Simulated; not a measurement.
# Atoms in BiSe

BiSe, orthorhombic, space group Immm (No. 71), with a = 3.760 Å, b = 4.777 Å and c = 6.036 Å. Cell and atoms were relaxed with PBEsol.

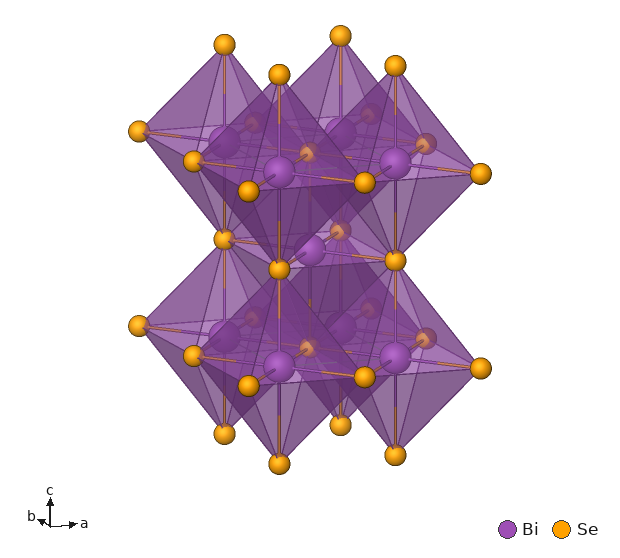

The Bi atoms sit inside the shaded polyhedra. Thin lines mark the conventional cell. Atoms beyond the cell are drawn where they complete the neighbours of those inside.

Each Bi has six Se neighbours, 3.02–3.04 Å away, at the corners of a distorted octahedron. The BiSe₆ octahedra share edges and corners with one another. Each Se is bound to six Bi. Taken together, the bonds run through the whole crystal in three dimensions.

The conventional cell holds 2 formula units in 108.4 Å³, which makes a density of 8.82 g/cm³.

Cost of the run (cell relaxation, PBEsol, BiSe, 4 atoms, k-mesh 10×10×8, cutoff 420 eV): 4 min of wall time on 4 threads of Arm Neoverse V2, shared host.
